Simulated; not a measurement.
## G0W0 on several functionals: CaF2 (Fluorite)

One-shot GW is not self-consistent; how far does the start matter for CaF2 (Fluorite)?

Main program and level: unnamed code; G0W0 on several functionals, plane waves, PAW.

In doubt: masses and optical values from hybrid runs of this build are listed as unsure (step 4), which bears on the screening that GW takes from such a start.

**1. Set-up**

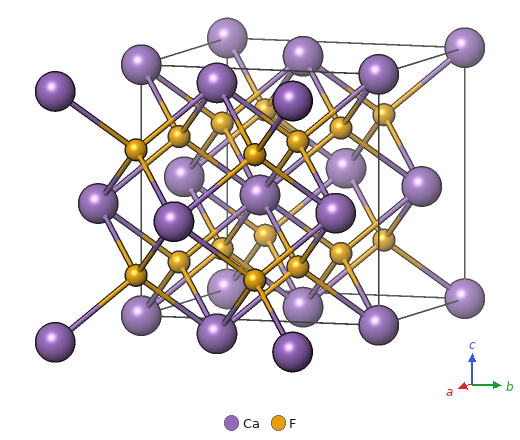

The starting structure, seen slightly off an axis (calcium purple, fluorine orange). 2×1×1 cells are drawn. This picture shows the conventional cell, with its axes. Some periodic images of atoms are drawn too.

The cell and positions come from the Crystallography Open Database and are kept as given unless a step says otherwise. The default PAW set here is soft_2. Its files were made with PBE.

**2. G0W0 on LDA**

Now the one-shot GW correction: screening in the RPA, then the self-energy of the levels asked for.

This step: G0W0 on LDA, plane waves, PAW.

Input file input.yaml:

```yaml
crystal:
  lattice:
    - [0.0, 2.731, 2.731]
    - [2.731, 0.0, 2.731]
    - [2.731, 2.731, 0.0]
  atoms:
    - { symbol: Ca, position: [0.0, 0.0, 0.0] }
    - { symbol: F, position: [0.25, 0.25, 0.25] }
    - { symbol: F, position: [0.75, 0.75, 0.75] }
kpoints:
  mp_grid: { grid: [6, 6, 6] }
hamiltonian:
  xc: lda
scf:
  occupations: { method: fixed }
gw:
  n_empty_bands: 121
  ecut_chi: 120
  qp_bands: [v2, c2]
  qp_kpoints: band_edges
  screening: { model: contour_deformation }
```

Command:

```sh
$ dft run input.yaml --threads 3 --pin off --max-ram 92160MiB --backend cuda --events-out ev --progress --plain --runs-dir out --devices 1 --max-vram 13GiB  # rebuilt from the run's record
```

Numbers of over 12 decimals in the logs are rounded to 6 here.

The program printed:

```text
GPUs: using 1 of 1 available (devices: 1).
Engine: dft, x86_64-unknown-linux-gnu
Pseudopotentials: kind: paw
Pseudopotential: Ca, paw, valence charge 10, recommended cutoff 420 eV (normal), Ca.paw
Pseudopotential: F, paw, valence charge 7, recommended cutoff 420 eV (normal), F.paw
Functional definition: SPW92
  exchange = slater_x
  correlation = pw_c
device memory: the entry about to start is reckoned to put 0.5 GiB on a device that reports 57.8 GiB free (of which the cap on the GPU budget leaves the run 13.0 GiB)
GPU FFT provider: cuFFT
GPU libraries: cuBLAS 13.8.2, cuFFT 12.4.0, cuSOLVER 12.3.4
Crystal: 3 atoms, lattice volume = 40.738 Å³
Basis set: ecut = 420 eV, 821 PW (Γ)
Bands: 16, of which v1, the nominal top of the filled ones, is band 12 counted from 1 (11 counted from 0)
Symmetry: 48 space group operations
Space group: Fm-3m (ITA 225), of the structure as read, at distance tolerance 3.4e-5 Å
k-points: 16 of 216
Non-local potential: Ca, projectors of the file, l = 0: 3, l = 1: 2, l = 2: 2
Non-local potential: F, projectors of the file, l = 0: 2, l = 1: 2, l = 2: 1
PAW form: soft (Blöchl's): semilocal exchange-correlation on the pseudo side does not see the compensation charge
PAW frozen core: Ca, regenerated for the run's functional, and the local potential with it (the file was generated under x = pbe(κ = 0.804, μ = 0.219515), c = pbe(β = 0.066725))
PAW frozen core: F, regenerated for the run's functional, and the local potential with it (the file was generated under x = pbe(κ = 0.804, μ = 0.219515), c = pbe(β = 0.066725))
PAW one-centre angular grid: Ca, 110 points (default); XC on 64 Gauss nodes
PAW one-centre angular grid: F, 110 points (default); XC on 64 Gauss nodes
Initial density: superposition of atomic densities (neutral atoms: chi_scale 0, normalization atom), corrected by the library's trained network
Initial wavefunctions: pseudopotential atomic-orbital guess
GPU buffer pool allocated for 19683 grid points (all kernels)
GPU transforms: local potential and band sums: pruned to the plane-wave sphere, on 25×25×25
Functional: x = slater, c = lda
SCF iter   1: F=—  HF=-3366.626119 eV  |F-HF|=—  |Δ(HF+E_count)|=         —  Δρ=1.95e-2  dr2=1.12e-1  ethr=1.77e-3  ⟨swp⟩=4.1  Hψ=1246  notcnv=0  defer=12
preconditioner: auto → none  [insulator: Δε(μ)=6.639 eV  Ē_g=17.980 eV  n_scr=14 (ndim 8)  ℏωp=27.3 eV  f_vac=0.118  ε∞_Penn≈3.3]
SCF iter   2: F=—  HF=-3366.599657 eV  |F-HF|=—  |Δ(HF+E_count)|=   2.65e-2  Δρ=1.09e-2  dr2=2.36e-2  ethr=4.65e-4  ⟨swp⟩=2.0  Hψ=577  notcnv=0  defer=27
SCF iter   3: F=—  HF=-3366.592188 eV  |F-HF|=—  |Δ(HF+E_count)|=   7.47e-3  Δρ=1.97e-3  dr2=7.87e-4  ethr=9.85e-5  ⟨swp⟩=2.0  Hψ=399  notcnv=0  defer=29
SCF iter   4: F=—  HF=-3366.591939 eV  |F-HF|=—  |Δ(HF+E_count)|=   2.49e-4  Δρ=4.38e-4  dr2=2.14e-5  ethr=3.28e-6  ⟨swp⟩=3.1  Hψ=461  notcnv=0  defer=29
SCF iter   5: F=—  HF=-3366.591931 eV  |F-HF|=—  |Δ(HF+E_count)|=   7.98e-6  Δρ=3.10e-5  dr2=1.40e-7  ethr=8.90e-8  ⟨swp⟩=2.1  Hψ=362  notcnv=0  defer=14
SCF iter   6: F=-3366.591931 eV  HF=-3366.591931 eV  |F-HF|=2.52e-9  |Δ(HF+E_count)|=   7.63e-9  Δρ=3.20e-6  dr2=2.99e-9  ethr=4.17e-10  ⟨swp⟩=4.1  Hψ=1017  notcnv=0
SCF 1 converged in 6 iterations: F = -3366.591931 eV  dr2 = 2.99e-9
  greatest PAW one-centre occupation: 0.996 electrons in one spin orbital (limit 2), on the Ca atom at site 0 (counted from 0), in its partial waves of l = 0
device memory: the entry about to start is reckoned to put 0.5 GiB on a device that reports 57.7 GiB free (of which the cap on the GPU budget leaves the run 13.0 GiB)
NSCF: frozen V_eff on 16 k-points, pencils in batches of 32, up to order 64
the band table was solved once the SCF had ended and its energy, with any forces and stress, was formed, with the checks that follow a solve (1350 applications of the Hamiltonian). They found nothing against the state; the energy, forces and stress were not computed again (output.eigenvalues in the input reference)
device memory: the entry about to start is reckoned to put 1.9 GiB on a device that reports 57.3 GiB free (of which the cap on the GPU budget leaves the run 13.0 GiB)
NSCF: frozen V_eff on 16 k-points
G₀W₀ screening: q 1/16
[... further progress lines ...]
device memory: the entry about to start is reckoned to put 0.3 GiB on a device that reports 57.9 GiB free (of which the cap on the GPU budget leaves the run 13.0 GiB)
NSCF: frozen V_eff on 1 k-points
device memory: the entry about to start is reckoned to put 0.3 GiB on a device that reports 57.9 GiB free (of which the cap on the GPU budget leaves the run 13.0 GiB)
NSCF: frozen V_eff on 1 k-points
SCF converged after 6 iterations
Free energy (F): -3366.591931 eV
Harris-Foulkes:  -3366.591931 eV  (|F-HF|=2.52e-9)
Internal energy: -3366.591931 eV  (E = F + TS)
E sigma→0 (E₀):  -3366.591931 eV
Fermi energy:    2.890525 eV
--- Per-component energies (eV) ---
  E_band       = -193.090579
  E_kinetic    = 688.886186
  E_local      = -1787.314185  (includes V_loc(G=0)·N_el)
  E_nonlocal   = 218.035499
  E_hartree    = 630.499354
  E_xc         = -292.599885
  E_vxc        = -373.773580  (∫ρ·V_xc dr)
  E_paw        = -1191.222227  (= ΣΔE_a)
  E_vpaw       = -199.925555  (= ΣTr[D̂ρ^β])
  E_aug_tail   = 0.004021  (compensation charges beyond the density's cutoff)
  E_ewald      = -1633.390363
  E_core_change = 0.509669  (= ΣΔE_core)
  E_smearing   = -0.000000  (= −TS)
  E_closure    = 0.000000  (closes the sum)
  Σ components = -3366.591931   (vs F -3366.591931, Δ=0.00e0)
--- Band table (eV; the first three rows and the last of 16) ---
  k-point 0: bands = [... 8 lower, 0.7286, 2.6314, 2.6314, 2.6314, 9.8157, 11.9369, 11.9369, 14.0858]
  k-point 1: bands = [... 8 lower, 0.9525, 2.3168, 2.5039, 2.5039, 10.4972, 11.9931, 11.9931, 13.8407]
  k-point 2: bands = [... 8 lower, 1.3810, 1.8090, 2.2216, 2.2216, 11.7575, 12.1037, 12.1037, 13.5616]
  k-point 15: bands = [... 8 lower, 1.5100, 2.1624, 2.5775, 2.8277, 11.0086, 12.5047, 12.6530, 13.0878]
--- G₀W₀: contour deformation, 5 samples at zero and on the imaginary axis and 2 off it, 216 q-points, 121 empty bands' worth ---
  eigenvalues of the whole cell's RPA ε∞ on this k-mesh (on a slab, of 1 + 4πα/V) = 2.2562, 2.2562, 2.2562; static W/v taken at q = 0 is 0.443222
  bands read: the sum over 133 bands ends inside a degenerate multiplet in 4 slots, whose members it reads at an even weight; the widest, k=0: bands 133 to 135 (counted from 1) at 1/3 each
  gw.qp_kpoints: band_edges: 16 of 16 stored k-points solved, in 2 passes; an edge of the gap read off the rows below is read off those points alone
  `?` marks the rows in doubt; gw_qp.tsv's column doubts and the gw_qp event give each row's grounds
    ik  band        ε_KS         Σx   Σc(E_QP)       V_xc       Z   E_QP_lin       E_QP  E_QP is
     0    11      2.6314   -31.5436     5.6158   -23.9871  0.7900     0.6503     0.6908  root
     0    12      2.6314   -31.5436     5.6158   -23.9871  0.7900     0.6503     0.6908  root
     0    13      9.8157    -6.1487    -3.4446   -11.1301  0.8809    11.3647    11.3525  root
     0    14     11.9369    -7.8090    -4.7587   -15.8739  0.8521    15.3432    15.2431  root ?
     1    11      2.5039   -31.3072     5.5979   -23.7579  0.7897     0.5109     0.5524  root
     1    12      2.5039   -31.3072     5.5979   -23.7579  0.7897     0.5109     0.5524  root
     1    13     10.4972    -6.8338    -3.3866   -11.8298  0.8759    12.1207    12.1066  root
     1    14     11.9931    -8.0076    -4.7351   -16.0422  0.8509    15.3932    15.2926  root ?
     2    11      2.2216   -30.9528     5.5964   -23.3728  0.7887     0.1937     0.2381  root
     2    12      2.2216   -30.9528     5.5964   -23.3728  0.7887     0.1937     0.2381  root
     2    13     11.7575    -7.3417    -3.6328   -12.9907  0.8675    13.7999    13.7737  root
     2    14     12.1037    -8.2540    -4.7273   -16.2825  0.8488    15.5079    15.4049  root ?
     3    11      2.0389   -30.9057     5.6354   -23.2570  0.7874    -0.0215     0.0255  root
     3    12      2.0389   -30.9057     5.6354   -23.2570  0.7874    -0.0215     0.0255  root
     3    13     12.1575    -8.2957    -4.7441   -16.3495  0.8479    15.5721    15.4672  root ?
     3    14     12.1575    -8.2957    -4.7441   -16.3495  0.8479    15.5721    15.4672  root ?
     4    11      2.6428   -31.6013     5.6216   -24.0461  0.7898     0.6689     0.7091  root
     4    12      2.6428   -31.6013     5.6216   -24.0461  0.7898     0.6689     0.7091  root
     4    13     10.7141    -7.0773    -3.3647   -12.0808  0.8739    12.3679    12.3529  root
     4    14     11.8511    -7.9274    -4.6165   -15.7292  0.8529    15.1262    15.0363  root
     5    11      2.4846   -31.2915     5.5967   -23.7464  0.7895     0.4946     0.5362  root
     5    12      2.5132   -31.3992     5.6130   -23.8417  0.7893     0.5274     0.5687  root
     5    13     11.3744    -7.9797    -3.7849   -14.1892  0.8600    13.8411    13.7989  root
     5    14     12.2243    -7.5356    -4.2436   -14.3995  0.8602    14.8982    14.8445  root
     6    11      2.1816   -30.9374     5.6074   -23.3504  0.7880     0.1574     0.2020  root
     6    12      2.3202   -31.1366     5.6049   -23.5637  0.7887     0.3089     0.3522  root
     6    13     11.5297    -7.8738    -4.1121   -14.7587  0.8561    14.3638    14.3026  root
     6    14     12.3262    -8.3397    -4.8350   -16.5429  0.8463    15.8069    15.6944  root ?
     7    11      1.8869   -30.4149     5.5734   -22.8209  0.7877    -0.1816    -0.1336  root
     7    12      2.5492   -31.4429     5.6119   -23.8945  0.7894     0.5718     0.6127  root
[...]
7    14     12.1666    -8.4509    -4.7150   -16.4674  0.8474    15.5724    15.4681  root ?
[...]
9    14     12.6372    -8.2934    -5.0607   -16.8631  0.8438    16.2767    16.1463  root ?
[...]
10    14     12.5464    -9.5247    -4.7142   -17.6174  0.8495    16.0261    15.9249  root ?
[...]
11    14     12.4512    -8.5292    -4.8690   -16.7955  0.8444    15.9660    15.8486  root ?
[...]
13    13     11.2541    -7.9546    -3.9449   -14.5507  0.8577    13.9583    13.9051  root
    13    14     12.4041    -8.2080    -4.8585   -16.4250  0.8469    15.8745    15.7627  root ?
    14    11      2.5456   -31.3726     5.5942   -23.8547  0.7893     0.5816     0.6219  root
    14    12      2.5986   -31.4485     5.6189   -23.8970  0.7895     0.6256     0.6660  root
    14    13     11.2235    -7.9668    -3.9508   -14.5888  0.8573    13.9488    13.8946  root
    14    14     12.4380    -8.3916    -4.8862   -16.6747  0.8453    15.9518    15.8350  root ?
    15    11      2.5775   -31.3421     5.5832   -23.8490  0.7894     0.6281     0.6677  root
    15    12      2.8277   -31.8813     5.6524   -24.3186  0.7899     0.8788     0.9174  root
    15    13     11.0086    -8.1195    -3.8618   -14.6100  0.8575    13.6890    13.6373  root
    15    14     12.5047    -9.2296    -4.7215   -17.3036  0.8511    15.9555    15.8571  root
```

It took 15 s on 1 × NVIDIA H100 80GB HBM3 (shared by 6 runs) with 3 threads of AMD EPYC 7R13 (Zen 3), shared host; peak memory 1.1 GiB.

This step gave:

| Property | Result |
| --- | --- |
| bands summed | 133 |
| RPA ε∞ on this mesh (eigenvalues) | 2.256, 2.256, 2.256 |
| plane waves in the screening matrix | 113 |
| q-points in the mesh | 216 |
| G0W0 gap on the mesh | 10.36 eV |
| k of the valence top | 0, -0.5, -0.5 |
| k of the conduction bottom | 0, 0, 0 |
| starting gap on the mesh | 6.925 eV |
| Z at the valence top | 0.7900 |
| Z at the conduction bottom | 0.8809 |
| least direct G0W0 gap on the computed points | 10.66 eV |

The gap on the mesh goes from 6.93 eV to 10.36 eV, a correction of +3.44 eV. Between the two edge states, bare exchange in place of the xc potential would open the gap by 12.54 eV, and correlation takes back 9.10 eV.

**3. G0W0 on PBE**

One-shot GW remembers its start. Another functional's orbitals and levels show by how much.

This step: G0W0 on PBE, plane waves, PAW.

Edit input.yaml of step 2 so:

```diff
@@ -12,3 +12,3 @@
 hamiltonian:
-  xc: lda
+  xc: pbe
 scf:
```

The program printed:

```text
GPUs: using 1 of 1 available (devices: 1).
[...]
GPU FFT provider: cuFFT
GPU libraries: cuBLAS 13.8.2, cuFFT 12.4.0, cuSOLVER 12.3.4
Crystal: 3 atoms, lattice volume = 40.738 Å³
Basis set: ecut = 420 eV, 821 PW (Γ)
Bands: 16, of which v1, the nominal top of the filled ones, is band 12 counted from 1 (11 counted from 0)
Symmetry: 48 space group operations
[...]
k-points: 16 of 216
[...]
GPU buffer pool allocated for 19683 grid points (all kernels)
[...]
SCF iter   1: F=—  HF=-3439.803417 eV  |F-HF|=—  |Δ(HF+E_count)|=         —  Δρ=6.22e-4  dr2=6.34e-5  ethr=1.77e-3  ⟨swp⟩=4.1  Hψ=1297  notcnv=0  defer=16
[...]
SCF iter   7: F=-3439.803808 eV  HF=-3439.803808 eV  |F-HF|=4.22e-9  |Δ(HF+E_count)|=   7.19e-8  Δρ=3.60e-6  dr2=4.80e-9  ethr=4.17e-10  ⟨swp⟩=5.6  Hψ=1138  notcnv=0
SCF 1 converged in 7 iterations: F = -3439.803808 eV  dr2 = 4.80e-9
[...]
NSCF: frozen V_eff on 16 k-points, pencils in batches of 32, up to order 64
[...]
NSCF: frozen V_eff on 16 k-points
G₀W₀ screening: q 1/16
[... further progress lines ...]
[...]
SCF converged after 7 iterations
Free energy (F): -3439.803808 eV
[...]
Internal energy: -3439.803808 eV  (E = F + TS)
E sigma→0 (E₀):  -3439.803808 eV
Fermi energy:    3.326241 eV
[...]
--- Band table (eV; the first three rows and the last of 16) ---
  k-point 0: bands = [... 8 lower, 1.2227, 3.0716, 3.0716, 3.0716, 10.6274, 12.4977, 12.4977, 14.5524]
  k-point 1: bands = [... 8 lower, 1.4385, 2.7732, 2.9485, 2.9485, 11.3001, 12.5530, 12.5530, 14.3153]
  k-point 2: bands = [... 8 lower, 1.8552, 2.2841, 2.6729, 2.6729, 12.5040, 12.6606, 12.6606, 14.1258]
  k-point 15: bands = [... 8 lower, 1.9750, 2.6158, 3.0223, 3.2647, 11.6804, 13.0270, 13.1748, 13.6007]
[...]
0    11      3.0716   -31.6496     5.6042   -23.9150  0.7943     0.8932     0.9412  root
     0    12      3.0716   -31.6496     5.6042   -23.9150  0.7943     0.8932     0.9412  root
     0    13     10.6274    -5.9944    -3.3259   -10.2757  0.8844    11.5872    11.5828  root
     0    14     12.4977    -7.9427    -4.6269   -15.6105  0.8543    15.6195    15.5386  root
     1    11      2.9485   -31.4241     5.5896   -23.6868  0.7941     0.7513     0.8008  root
     1    12      2.9485   -31.4241     5.5896   -23.6868  0.7941     0.7513     0.8008  root
     1    13     11.3001    -6.6369    -3.2751   -10.9641  0.8798    12.3579    12.3523  root
     1    14     12.5530    -8.1272    -4.6067   -15.7743  0.8531    15.6750    15.5934  root
[...]
9    14     13.1554    -8.4143    -4.9138   -16.6111  0.8464    16.5470    16.4384  root ?
[...]
15    11      3.0223   -31.4522     5.5709   -23.7771  0.7938     0.8708     0.9181  root
    15    12      3.2647   -31.9754     5.6344   -24.2495  0.7943     1.1277     1.1731  root
    15    13     11.6804    -8.1849    -3.7909   -14.2938  0.8599    14.0367    13.9983  root
    15    14     13.0270    -9.2803    -4.5987   -17.0070  0.8536    16.2370    16.1550  root
```

Elapsed: 13 s, on 1 × NVIDIA H100 80GB HBM3 (shared by 6 runs) with 3 threads; peak memory 1.1 GiB; 16 s of CPU time.

Numbers from this step:

```
bands summed                                 : 133
RPA ε∞ on this mesh (eigenvalues)            : 2.193, 2.193, 2.193
plane waves in the screening matrix          : 113
q-points in the mesh                         : 216
G0W0 gap on the mesh                         : 10.34 eV
k of the valence top                         : 0, -0.5, -0.5
k of the conduction bottom                   : 0, 0, 0
starting gap on the mesh                     : 7.301 eV
Z at the valence top                         : 0.7944
Z at the conduction bottom                   : 0.8844
least direct G0W0 gap on the computed points : 10.64 eV
```

Against the run with 6×6×6 mesh, 121 empty bands, screening to 120 eV on LDA, the gap moves by −0.03 eV, while the start moved by +0.38 eV.

**4. G0W0 on HSE06**

This step: G0W0 on HSE06, plane waves, PAW.

Edit input.yaml of step 3 so:

```diff
@@ -12,3 +12,3 @@
 hamiltonian:
-  xc: pbe
+  xc: hse06
 scf:
```

The program printed:

```text
GPUs: using 1 of 1 available (devices: 1).
[...]
davidson cushion auto → on  (no smearing: the cushion is to keep the highest requested band from converging to the state above it; pin scf.eigensolver.cushion to override)
[...]
GPU FFT provider: cuFFT
GPU libraries: cuBLAS 13.8.2, cuFFT 12.4.0, cuSOLVER 12.3.4
Crystal: 3 atoms, lattice volume = 40.738 Å³
Basis set: ecut = 420 eV, 821 PW (Γ)
[...]
1    13     11.7685    -6.1426    -3.0031   -10.0548  0.9031    12.6804    12.6776  root
     1    14     13.5758    -7.6679    -3.8965   -13.9622  0.8856    16.0023    15.9735  root
[...]
15    11      1.4127   -31.5686     4.8097   -25.6247  0.8298     0.2701     0.2786  root
    15    12      1.6507   -31.9952     4.8554   -26.0293  0.8301     0.5321     0.5401  root
    15    13     12.4199    -7.3386    -3.2441   -12.3618  0.8910    14.2122    14.1989  root
    15    14     14.0912    -8.8457    -3.9197   -15.2533  0.8850    16.6090    16.5792  root
[key lines of the parts left out:]
Free energy (F): -3440.370657 eV
Fermi energy:    1.715225 eV
```

Wall time 27 s (1 × NVIDIA H100 80GB HBM3 (shared by 6 runs) with 3 threads); peak memory 1.4 GiB; 38 s of CPU time.

Numbers from this step:

| Quantity | Value |
| --- | --- |
| bands summed | 133 |
| RPA ε∞ on this mesh (eigenvalues) | 1.938, 1.938, 1.938 |
| plane waves in the screening matrix | 113 |
| G0W0 gap on the mesh | 11.30 eV |
| k of the valence top | 0, -0.5, -0.5 |
| k of the conduction bottom | 0, 0, 0 |
| starting gap on the mesh | 9.370 eV |
| least direct G0W0 gap on the computed points | 11.62 eV |

Against the run with 6×6×6 mesh, 121 empty bands, screening to 120 eV on PBE, the gap moves by +0.96 eV, while the start moved by +2.07 eV.

**5. Side by side**

All on the 6×6×6 mesh with 121 empty bands and screening to 120 eV. Times are wall times on 1 × NVIDIA H100 80GB HBM3 (shared by 6 runs) with 3 threads of AMD EPYC 7R13 (Zen 3), shared host, good to a factor of about two.

```csv
start,starting gap (eV),shift (eV),G0W0 gap (eV),RPA ε∞ (harmonic mean),"Z (valence, conduction)",time
LDA,6.93,+3.44,10.36,2.26,"0.79, 0.88",15 s
PBE,7.30,+3.04,10.34,2.19,"0.79, 0.88",13 s
HSE06,9.37,+1.93,11.30,1.94,"0.83, 0.91",27 s
```

How the two edges are built up, in eV (the quasiparticle level is the starting level plus Σx plus Σc less Vxc):

```csv
run,edge,start,Σx,Σc,Vxc,Z,QP
LDA,valence top,2.89,-31.98,5.66,-24.43,0.79,0.99
LDA,conduction bottom,9.82,-6.15,-3.44,-11.13,0.88,11.35
PBE,valence top,3.33,-32.08,5.64,-24.36,0.79,1.25
PBE,conduction bottom,10.63,-5.99,-3.33,-10.28,0.88,11.58
HSE06,valence top,1.72,-32.09,4.86,-26.13,0.83,0.62
HSE06,conduction bottom,11.09,-5.64,-3.05,-9.52,0.91,11.92
```

For a hybrid start, Vxc holds its share of exact exchange.

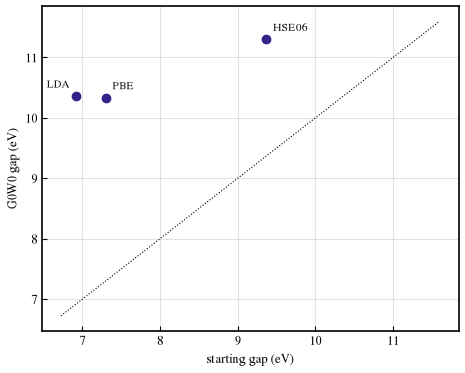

G0W0 gap against starting gap; on the dotted line the correction would vanish.

**6. Outcome**

| Quantity | Value |
| --- | --- |
| G0W0@LDA | 10.36 eV (start 6.93 eV) |
| G0W0@PBE | 10.34 eV (start 7.30 eV) |
| G0W0@HSE06 | 11.30 eV (start 9.37 eV) |
| known limits | not at the basis limit |

The starting gaps span 2.44 eV and the G0W0 gaps 0.96 eV. Between LDA and HSE06, 0.94 eV of the 2.44 eV survives, 38 %. The order is not kept throughout: PBE starts 0.38 eV above LDA and ends 0.03 eV below it, so orbitals matter beside the gap. HSE06 screens less than LDA (ε∞ 1.94 against 2.26). Of the 0.94 eV by which its G0W0 gap is higher, the correlation part gives +1.19 eV, and exchange with the one-particle terms, which follow the orbitals, −0.26 eV. The smallest correction, +1.93 eV, is on HSE06, the start nearest to reproducing itself. Bands and cutoff are finite, so the gap is not at the basis limit. The miss can reach some tenths of an eV and take either sign; the mesh is an error of its own.

[Paths, hosts, dates, memory and timing lines, banners, echoed tables and standing remarks are left out of the program output.]

[Logs are printed without paths, hosts, clocks, repeated set-up lines and the standing remarks that a program may print on its own settings, such as how far it seeks lower states.]

[Runs of the session that timed out or met a known fault of the program may be left out.]

[Cells called generated may have been cut or substituted from an entry of the Crystallography Open Database or the Materials Project.]

[Hosts, paths, dates, database ids (printed as entryN), source tags and the programs' standing remarks are cut or masked in the printed files.]
